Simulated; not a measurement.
# Sc2NO2: a trial structure relaxed, part 2 of 3

Where does this trial cell of Sc2NO2 go when cell and atoms are let free?

DFT PBE, scalar-relativistic, plane waves, PAW. The steps go on from the part before.

## (4) A loose first relaxation

File input.yaml:

```yaml
crystal:
  lattice:
    - [-1.82305095, 1.82305095, 4.62389667]
    - [1.82305095, -1.82305095, 4.62389667]
    - [1.82305095, 1.82305095, -4.62389667]
  atoms:
    - { symbol: Sc, position: [0.75, 0.25, 0.5] }
    - { symbol: Sc, position: [0.25, 0.75, 0.5] }
    - { symbol: "N", position: [0.0, 0.0, 0.0], spin: 1.0 }
    - { symbol: O, position: [0.6273306, 0.6273306, 0.0], spin: 1.0 }
    - { symbol: O, position: [0.3726694, 0.3726694, 0.0], spin: 1.0 }
basis:
  ecutwfc: 420
kpoints:
  mp_grid: { grid: [6, 6, 6] }
hamiltonian:
  xc: pbe
scf:
  occupations: { method: gaussian, width: 0.1 }
  lower_state_search: "off"
output:
  forces: true
  stress: true
  eigenvalues: true
  populations: true
magnetization:
  spin_polarized: true
relax:
  adjacent_minimum: "off"
  f_tol: 0.04
  max_steps: 70
  cell: { stress_tol: 0.4 }
```

Run with:

```console
> dft run input.yaml --threads 1 --pin off --max-ram 2560MiB --backend cpu --events-out ev --progress --plain --runs-dir out
```

The log of the run:

```text
Warning: RAYON_NUM_THREADS=1 ignored (pool sized by the plan → 1); use --threads N
basis.fft_grid_basis auto: the FFT boxes are laid along the combinations [[1, 0, 1], [0, 1, 1], [0, 0, 1]] of the cell's own vectors, 3.646, 3.646 and 5.294 Å long. The dense box has 25×25×36 points. Along the cell's own vectors, as sized, it would have 36×36×36, 2.07 times as many. Of the 16 symmetry operations that the crystal satisfies within crystal.symmetry.tolerance (time reversal apart; of a slab, those that keep its plane) the dense box along the cell's own vectors carries 16, and the one as laid loses 12 of those. basis.fft_grid_basis: typed keeps the cell's own vectors: state it where this run's energies or levels are differenced outside the engine with another run's, or held beside a run that keeps those vectors.
Engine: dft, x86_64-unknown-linux-gnu
Pseudopotentials: kind: paw
Pseudopotential: Sc, paw, valence charge 11, recommended cutoff 420 eV (normal), Sc.paw
Pseudopotential: N, paw, valence charge 5, recommended cutoff 420 eV (normal), N.paw
Pseudopotential: O, paw, valence charge 6, recommended cutoff 420 eV (normal), O.paw
Functional definition: PBE
  parameter kappa = 0.804
  parameter beta = 0.06672455060314922
  exchange = pbe_x(kappa = kappa, mu = beta*pi^2/3)
  correlation = pbe_c(beta = beta)
Crystal: 5 atoms, lattice volume = 61.470 Å³
Basis set: ecut = 420 eV, 1195 PW (Γ), FFT grids on a1+a3, a2+a3, a3, exchange–correlation on 50×50×72 points (8 copies of the dense FFT grid, shifted against one another)
Bands: 26, of which v1, the nominal top of the filled ones, is band 20 counted from 1 (19 counted from 0)
Symmetry: 16 space group operations
Space group: I4/mmm (ITA 139), of the structure as read, at distance tolerance 3.9e-5 Å
Magnetic group: BNS 139.531 (UNI 1191), of the structure as read, at distance tolerance 3.9e-5 Å
k-points: 30 of 216
Non-local potential: Sc, projectors of the file, l = 0: 3, l = 1: 2, l = 2: 3, l = 3: 1
Non-local potential: N, projectors of the file, l = 0: 2, l = 1: 2, l = 2: 1
Non-local potential: O, projectors of the file, l = 0: 2, l = 1: 2, l = 2: 1
PAW form: soft (Blöchl's): semilocal exchange-correlation on the pseudo side does not see the compensation charge
PAW one-centre angular grid: Sc, 590 points (default); XC on 64 Gauss nodes
PAW one-centre angular grid: N, 110 points (default); XC on 64 Gauss nodes
PAW one-centre angular grid: O, 110 points (default); XC on 64 Gauss nodes
Initial density: superposition of atomic densities (chi_scale 0.1, normalization cell, long waves kept (reshape's long-wave potential 0.05 eV rms))
Starting moments: Σ|m| = 3 μB on 3 of 5 sites
Initial wavefunctions: pseudopotential atomic-orbital guess
Functional: x = pbe(κ = 0.804, μ = 0.2195149727645171), c = pbe(β = 0.06672455060314922)
SCF iter   1: F=—  HF=-5797.797953 eV  |F-HF|=—  |Δ(HF+E_count)|=         —  Δρ=1.62e-1 (↑1.62e-1 ↓1.13e-1)  dr2=9.53e1  dr2_m=1.17e0  M=0.535 μB ∫|m|=1.035 μB  β_m=0.30  ethr=3.10e-3  ⟨swp⟩=5.0  Hψ=6577  notcnv=0
preconditioner: auto → Kerker (q_TF=auto, 2.529 Å⁻¹)  [metal: Δε(μ)=0.018 eV  Ē_g=7.868 eV  σ=0.100 eV  W_gap=0.10  n_scr=14 (ndim 8)  ℏωp=22.7 eV  f_vac=0.000  D(μ)=2.96/eV (n_scr^D=32)]
spin=Collinear: Kerker preconditioning applied to the charge; magnetization (m = ρ↑ − ρ↓) channel mixes plain (no charge-response kernel on spin).
SCF iter   2: F=—  HF=-5790.241026 eV  |F-HF|=—  |Δ(HF+E_count)|=    7.56e0  Δρ=6.14e-2 (↑6.14e-2 ↓4.92e-2)  dr2=3.48e0  dr2_m=1.03e0  M=1.476 μB ∫|m|=2.019 μB  β_m=0.30  ethr=3.10e-3  ⟨swp⟩=3.3  Hψ=3800  notcnv=0  defer=99
SCF iter   3: F=—  HF=-5790.103909 eV  |F-HF|=—  |Δ(HF+E_count)|=   1.37e-1  Δρ=4.04e-2 (↑3.99e-2 ↓4.04e-2)  dr2=1.95e0  dr2_m=6.97e-1  M=1.543 μB ∫|m|=2.192 μB  β_m=0.30  ethr=3.10e-3  ⟨swp⟩=2.5  Hψ=2759  notcnv=0  defer=86
SCF iter   4: F=—  HF=-5789.805252 eV  |F-HF|=—  |Δ(HF+E_count)|=   2.99e-1  Δρ=3.02e-2 (↑2.40e-2 ↓3.02e-2)  dr2=6.59e-1  dr2_m=3.61e-1  M=1.516 μB ∫|m|=2.169 μB  β_m=0.30  ethr=3.10e-3  ⟨swp⟩=2.5  Hψ=2699  notcnv=0  defer=81
SCF iter   5: F=—  HF=-5789.811268 eV  |F-HF|=—  |Δ(HF+E_count)|=   6.02e-3  Δρ=1.93e-2 (↑1.91e-2 ↓1.93e-2)  dr2=5.72e-2  dr2_m=1.88e-1  M=1.500 μB ∫|m|=2.037 μB  β_m=0.30  ethr=1.69e-3  ⟨swp⟩=2.3  Hψ=2250  notcnv=0  defer=84
SCF iter   6: F=—  HF=-5789.882288 eV  |F-HF|=—  |Δ(HF+E_count)|=   7.10e-2  Δρ=1.59e-2 (↑1.59e-2 ↓1.28e-2)  dr2=4.63e-2  dr2_m=1.10e-1  M=1.499 μB ∫|m|=1.977 μB  β_m=0.30  ethr=1.47e-4  ⟨swp⟩=2.0  Hψ=2524  notcnv=0  defer=85
Mixer restart at iter 6: flushing history
spin-set hold released at iteration 6 (site moments contracting): the magnetisation degrees of freedom join the quasi-Newton model from the next iteration; the mixer history was flushed
SCF iter   7: F=—  HF=-5789.909853 eV  |F-HF|=—  |Δ(HF+E_count)|=   2.76e-2  Δρ=1.16e-2 (↑1.16e-2 ↓1.11e-2)  dr2=4.88e-3  dr2_m=7.13e-2  M=1.500 μB ∫|m|=2.022 μB  β_m=0.65  ethr=1.19e-4  ⟨swp⟩=1.6  Hψ=1898  notcnv=0  defer=85
SCF iter   8: F=—  HF=-5789.959903 eV  |F-HF|=—  |Δ(HF+E_count)|=   5.00e-2  Δρ=4.98e-3 (↑4.98e-3 ↓4.97e-3)  dr2=5.10e-3  dr2_m=1.26e-2  M=1.500 μB ∫|m|=2.042 μB  β_m=0.82  ethr=1.25e-5  ⟨swp⟩=2.7  Hψ=2900  notcnv=0  defer=87
SCF iter   9: F=—  HF=-5789.970883 eV  |F-HF|=—  |Δ(HF+E_count)|=   1.10e-2  Δρ=1.61e-3 (↑1.24e-3 ↓1.61e-3)  dr2=9.99e-3  dr2_m=1.35e-4  M=1.500 μB ∫|m|=2.081 μB  β_m=0.82  ethr=1.25e-5  ⟨swp⟩=2.0  Hψ=2552  notcnv=0  defer=84
SCF iter  10: F=—  HF=-5789.970162 eV  |F-HF|=—  |Δ(HF+E_count)|=   7.21e-4  Δρ=9.11e-4 (↑8.14e-4 ↓9.11e-4)  dr2=2.85e-3  dr2_m=7.31e-6  M=1.500 μB ∫|m|=2.072 μB  β_m=0.74  ethr=1.25e-5  ⟨swp⟩=2.0  Hψ=2033  notcnv=0  defer=84
SCF iter  11: F=—  HF=-5789.969755 eV  |F-HF|=—  |Δ(HF+E_count)|=   4.07e-4  Δρ=2.69e-4 (↑2.21e-4 ↓2.69e-4)  dr2=1.33e-4  dr2_m=1.21e-5  M=1.500 μB ∫|m|=2.065 μB  β_m=0.87  ethr=7.30e-6  ⟨swp⟩=2.0  Hψ=1986  notcnv=0  defer=85
SCF iter  12: F=—  HF=-5789.969839 eV  |F-HF|=—  |Δ(HF+E_count)|=   8.40e-5  Δρ=6.19e-5 (↑5.90e-5 ↓6.19e-5)  dr2=9.83e-6  dr2_m=6.32e-7  M=1.500 μB ∫|m|=2.060 μB  β_m=0.94  ethr=3.41e-7  ⟨swp⟩=2.0  Hψ=2047  notcnv=0  defer=85
SCF iter  13: F=—  HF=-5789.969767 eV  |F-HF|=—  |Δ(HF+E_count)|=   7.22e-5  Δρ=2.15e-5 (↑2.15e-5 ↓1.46e-5)  dr2=8.95e-7  dr2_m=4.42e-8  M=1.500 μB ∫|m|=2.059 μB  β_m=0.97  ethr=2.52e-8  ⟨swp⟩=2.0  Hψ=2135  notcnv=0  defer=85
iter 14 did not close the SCF: its close was put off until two iterations running show no level that it waits for move by more than its bar (scf_convergence_deferred on its scf_iter line)
SCF iter  14: F=-5789.969768 eV  HF=-5789.969768 eV  |F-HF|=1.50e-8  |Δ(HF+E_count)|=   5.20e-7  Δρ=4.47e-6 (↑3.90e-6 ↓4.47e-6)  dr2=5.05e-8  dr2_m=6.66e-10  M=1.500 μB ∫|m|=2.059 μB  β_m=0.98  ethr=2.56e-10  ⟨swp⟩=8.6  Hψ=6843  notcnv=0
iter 15 did not close the SCF: its close was put off until two iterations running show no level that it waits for move by more than its bar (scf_convergence_deferred on its scf_iter line)
SCF iter  15: F=-5789.969768 eV  HF=-5789.969768 eV  |F-HF|=5.96e-10  |Δ(HF+E_count)|=   7.36e-9  Δρ=1.06e-6 (↑8.50e-7 ↓1.06e-6)  dr2=1.65e-9  dr2_m=1.48e-10  M=1.500 μB ∫|m|=2.059 μB  β_m=0.99  ethr=1.30e-10  ⟨swp⟩=1.9  Hψ=4170  notcnv=0
SCF iter  16: F=-5789.969768 eV  HF=-5789.969768 eV  |F-HF|=5.26e-10  |Δ(HF+E_count)|=   1.08e-9  Δρ=6.60e-7 (↑2.52e-7 ↓6.60e-7)  dr2=7.40e-10  dr2_m=4.58e-11  M=1.500 μB ∫|m|=2.059 μB  ethr=4.22e-12  ⟨swp⟩=1.0  Hψ=4344  notcnv=0
SCF 1 converged in 16 iterations: F = -5789.969768 eV  dr2 = 7.40e-10
relax step   1: F+E_penalty+E_count = -5789.96976768 eV  Δ(F+E_penalty+E_count) = +0.000e0 eV  max|allowed force component| = 4.292e0 eV/Å  Δτ_max = 0.0000 Å  P = +5.620 GPa  Ω = 61.470 Å³  (16 SCF iters, dr2 threshold 1.00e-7 eV, accepted)
[... from here on, the SCF cycles and remarks between the steps are left out ...]
relax step   2: F+E_penalty+E_count = -5792.30165130 eV  Δ(F+E_penalty+E_count) = -2.332e0 eV  max|allowed force component| = 2.641e0 eV/Å  Δτ_max = 0.1681 Å  P = -0.023 GPa  Ω = 64.131 Å³  energy of the carried Pulay correction = -8.956e-3 eV  (10 SCF iters, dr2 threshold 5.00e-7 eV, accepted)
relax step   3: F+E_penalty+E_count = -5793.30956607 eV  Δ(F+E_penalty+E_count) = -1.008e0 eV  max|allowed force component| = 1.476e0 eV/Å  Δτ_max = 0.1191 Å  P = -0.305 GPa  Ω = 63.522 Å³  energy of the carried Pulay correction = -6.938e-3 eV  (9 SCF iters, dr2 threshold 5.00e-7 eV, accepted)
relax step   4: F+E_penalty+E_count = -5793.99781317 eV  Δ(F+E_penalty+E_count) = -6.882e-1 eV  max|allowed force component| = 1.379e0 eV/Å  Δτ_max = 0.0835 Å  P = -0.737 GPa  Ω = 62.070 Å³  energy of the carried Pulay correction = -2.052e-3 eV  (12 SCF iters, dr2 threshold 5.00e-7 eV, accepted)
relax step   5: F+E_penalty+E_count = -5794.54280047 eV  Δ(F+E_penalty+E_count) = -5.450e-1 eV  max|allowed force component| = 3.855e-1 eV/Å  Δτ_max = 0.0970 Å  P = -0.731 GPa  Ω = 60.479 Å³  energy of the carried Pulay correction = +3.438e-3 eV  (8 SCF iters, dr2 threshold 5.00e-7 eV, accepted)
relax step   6: F+E_penalty+E_count = -5794.59349836 eV  Δ(F+E_penalty+E_count) = -5.070e-2 eV  max|allowed force component| = 1.552e-2 eV/Å  Δτ_max = 0.0166 Å  P = +0.659 GPa  Ω = 58.251 Å³  energy of the carried Pulay correction = +1.137e-2 eV  (9 SCF iters, dr2 threshold 5.00e-7 eV, accepted)
relax step   7: F+E_penalty+E_count = -5794.60434871 eV  Δ(F+E_penalty+E_count) = -1.085e-2 eV  max|allowed force component| = 7.876e-3 eV/Å  Δτ_max = 0.0059 Å  P = +0.081 GPa  Ω = 59.160 Å³  energy of the carried Pulay correction = +8.097e-3 eV  (8 SCF iters, dr2 threshold 5.00e-7 eV, accepted)
relax step   8: F+E_penalty+E_count = -5794.70203268 eV  Δ(F+E_penalty+E_count) = -9.768e-2 eV  max|allowed force component| = 1.154e-2 eV/Å  Δτ_max = 0.0000 Å  P = +1.978 GPa  Ω = 59.160 Å³  stress off target by 3.01e0 GPa  SCF on the basis re-selected at this cell (its energy is not comparable with the rows above)  (7 SCF iters)
relax step   9: F+E_penalty+E_count = -5794.70604300 eV  Δ(F+E_penalty+E_count) = -4.010e-3 eV  max|allowed force component| = 2.972e-2 eV/Å  Δτ_max = 0.0037 Å  P = +0.471 GPa  Ω = 59.578 Å³  energy of the carried Pulay correction = -1.486e-3 eV  (7 SCF iters, dr2 threshold 5.00e-7 eV, accepted)
relax step  10: F+E_penalty+E_count = -5794.70580806 eV  Δ(F+E_penalty+E_count) = +2.349e-4 eV  max|allowed force component| = 7.436e-3 eV/Å  Δτ_max = 0.0054 Å  P = +0.006 GPa  Ω = 59.784 Å³  energy of the carried Pulay correction = -2.216e-3 eV  (6 SCF iters, dr2 threshold 5.00e-7 eV, accepted)
relax step  11: F+E_penalty+E_count = -5794.70805847 eV  Δ(F+E_penalty+E_count) = -2.250e-3 eV  max|allowed force component| = 7.442e-3 eV/Å  Δτ_max = 0.0000 Å  P = +0.070 GPa  Ω = 59.784 Å³  stress off target by 9.01e-2 GPa  SCF on the basis re-selected at this cell (its energy is not comparable with the rows above)  (5 SCF iters)
basis re-selected at this cell: Δ(F+E_penalty+E_count) = -2.250e-3 eV, ΔP = +0.064 GPa vs the last step (what re-selecting the basis moved, of the pressure what is left beyond the Pulay correction that the steps carried, after the strain that the cell walked since its last selection, with what the two solves' SCF thresholds leave and, on support functions, any second-order correction that the steps lacked; it is no measure of the basis error at this ecutwfc). This SCF's stress stands 9.01e-2 GPa from its target on what of the cell is left free (relax.cell.stress_tol is 4.00e-1 GPa) and its largest allowed force component is 7.44e-3 eV/Å (relax.f_tol is 4.00e-2 eV/Å): within both
SCF converged after 5 iterations
Magnetization: 0.8784 μB (19.9392 up, 19.0608 down)
Absolute magnetization: 0.9256 μB (∫|ρ↑−ρ↓|, with the PAW one-centre terms)
Spin contamination: 0.0183 ħ² per cell (⟨S²⟩ above its minimum at these occupations)
Per-site moments (μB) at R_I (Å): [(0.003051360678575508, 0.865080081810832), (0.0030513606785754943, 0.865080081810832), (0.5418826132158068, 0.946019875298526), (0.12158491349392216, 0.8650800818108323), (0.12158491349392213, 0.865080081810832)]
Free energy (F): -5794.708058 eV
Harris-Foulkes:  -5794.708058 eV  (|F-HF|=2.18e-11)
Internal energy: -5794.699912 eV  (E = F + TS)
E sigma→0 (E₀):  -5794.703985 eV
Entropy (-TS):   -0.008146 eV (-1.629 meV/atom)
Fermi energy:    10.650079 eV
--- Per-component energies (eV) ---
  E_band       = -288.507661
  E_kinetic    = 1002.548962
  E_local      = -2373.549970  (includes V_loc(G=0)·N_el)
  E_nonlocal   = 301.672083
  E_hartree    = 812.600602
  E_xc         = -418.718141
  E_vxc        = -526.189193  (∫ρ·V_xc dr)
  E_paw        = -2351.300647  (= ΣΔE_a)
  E_vpaw       = -318.197433  (= ΣTr[D̂ρ^β])
  E_aug_tail   = 0.005015  (compensation charges beyond the density's cutoff)
  E_ewald      = -2767.957816
  E_smearing   = -0.008146  (= −TS)
  E_closure    = -0.000000  (closes the sum)
  Σ components = -5794.708058   (vs F -5794.708058, Δ=0.00e0)
--- Forces (eV/Å), atoms counted from 1 ---
  atom   1  Sc    -0.00000000     0.00000000     0.00000000
  atom   2  Sc    -0.00000000     0.00000000     0.00000000
  atom   3  N      0.00000000     0.00000000     0.00000000
  atom   4  O     -0.00000000     0.00000000     0.00744171
  atom   5  O     -0.00000000    -0.00000000    -0.00744171
  max |Σ_I F_I| component: 1.13e-17 eV/Å
--- Stress (GPa, compression-positive) ---
        0.090110       0.000000       0.000000
        0.000000       0.090110       0.000000
        0.000000      -0.000000       0.030117
  P = ⅓ Tr σ = 0.0701 GPa (0.701 kbar)
--- Band table (eV; the first three rows and the last of 60) ---
  k-point 0 ↑: bands = ["-39.1395", "-38.9464", "-18.0385", "-18.0385", "-17.7317", "-17.6134", "-17.4431", "-17.4431", "-8.8186", "-8.2554", "-2.0807", "5.6447", "5.6783", "6.0297", "6.0297", "6.4357", "6.4357", "8.8501", "8.8501", "10.0523", "10.9638", "12.8292", "14.1554", "14.1554", "14.2593", "14.4152"]
[... 3 lines left out ...]
--- Relaxed structure (9 steps of the walk, 9 accepted, 2 SCFs on fresh bases) ---
  F+E_penalty+E_count = -5794.70805847 eV   max|allowed force component| = 7.442e-3 eV/Å   (the final SCF, on the basis selected at the relaxed cell)
  cell:  # Å, volume = 59.7839 Å³
    - [-2.038079460915471, 2.038079460915471, 3.598171588254289]
    - [2.038079460915471, -2.038079460915471, 3.598171588254289]
    - [2.038079460915471, 2.038079460915471, -3.598171588254289]
  atoms:
    - { symbol: Sc, position: [0.7500000000000001, 0.24999999999999994, 0.5000000000000001] }
    - { symbol: Sc, position: [0.24999999999999994, 0.7500000000000001, 0.5000000000000001] }
    - { symbol: N, position: [1.1723901395978905e-18, 1.172390139597891e-18, 4.436190405790545e-34] }
    - { symbol: O, position: [0.6813129308005172, 0.6813129308005172, 8.924839947981278e-34] }
    - { symbol: O, position: [0.3186870691994828, 0.3186870691994828, 8.555335108323445e-34] }
--- Löwdin populations: 5 sites ---
  site symbol       q [e]    m [muB]
     0     Sc      9.9464    -0.0053
     1     Sc      9.9464    -0.0053
     2      N      5.7662     0.6430
     3      O      6.6012     0.1248
     4      O      6.6012     0.1248
  spilling = 0.003555 (of n_electrons = 39.000000)
```

Run time: 22 s. Hardware: 1 thread of AMD EPYC 9R45 (Zen 5), shared host; peak memory 0.46 GiB.

The steps of the relaxation:

| step | energy from step 1 (eV/cell) | largest force component (eV/Å) | pressure (GPa) | volume (Å³) |
| --- | --- | --- | --- | --- |
| 1 | 0.0000 | 4.2924 | 5.62 | 61.47 |
| 2 | -2.3319 | 2.6413 | -0.02 | 64.13 |
| 3 | -3.3398 | 1.4759 | -0.30 | 63.52 |
| 4 | -4.0280 | 1.3794 | -0.74 | 62.07 |
| 5 | -4.5730 | 0.3855 | -0.73 | 60.48 |
| 6 | -4.6237 | 0.0155 | 0.66 | 58.25 |
| 7 | -4.6346 | 0.0079 | 0.08 | 59.16 |
| 8 | -4.7323 | 0.0115 | 1.98 | 59.16 |
| 9 | -4.7363 | 0.0297 | 0.47 | 59.58 |
| 10 | -4.7360 | 0.0074 | 0.01 | 59.78 |
| 11 | -4.7383 | 0.0074 | 0.07 | 59.78 |

Step 1 is the start. Steps 8, 11 each repeat the geometry before them on a plane-wave basis chosen anew, so the energy can jump there without any move.

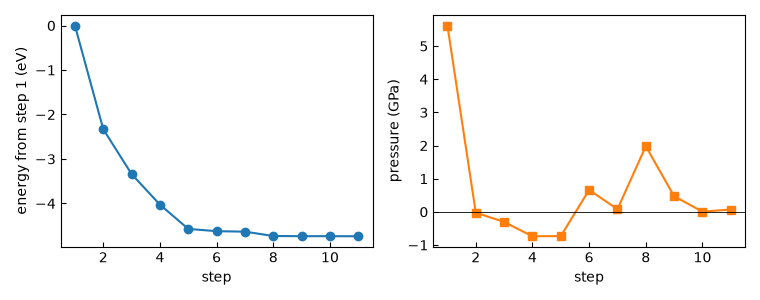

Energy and pressure along the relaxation.

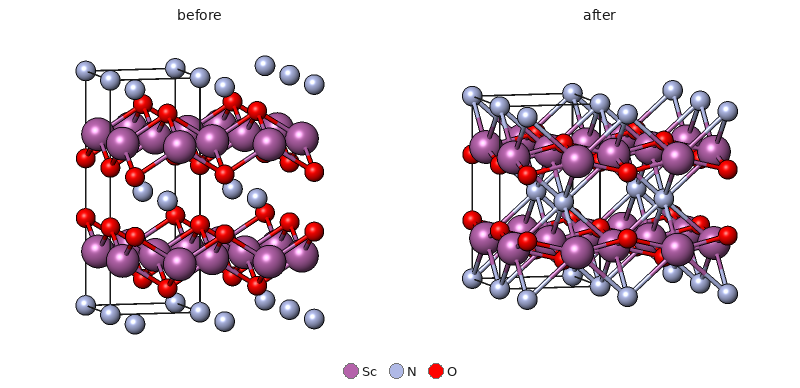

Before and after, at one scale.

Lengths and angles in the start's conventional setting:

|  | before | after | change |
| --- | --- | --- | --- |
| a (Å) | 3.646 | 4.076 | +11.8 % |
| b (Å) | 3.646 | 4.076 | +11.8 % |
| c (Å) | 9.248 | 7.196 | -22.2 % |
| volume (Å³/atom) | 12.29 | 11.96 | -2.7 % |
| shortest distance (Å) | 2.147 | 2.097 | -2.3 % |
| space group (0.01 Å) | I4/mmm | I4/mmm | same |

The run keeps the 16 symmetry operations of the start, so it could not have lowered the symmetry.

Per atom:

```csv
atom,moment in the atom's sphere (μB),Löwdin electrons
Sc1,0.00,9.95
Sc2,0.00,9.95
N3,0.54,5.77
O4,0.12,6.60
O5,0.12,6.60
```

(Continued in part 3 of 3.)
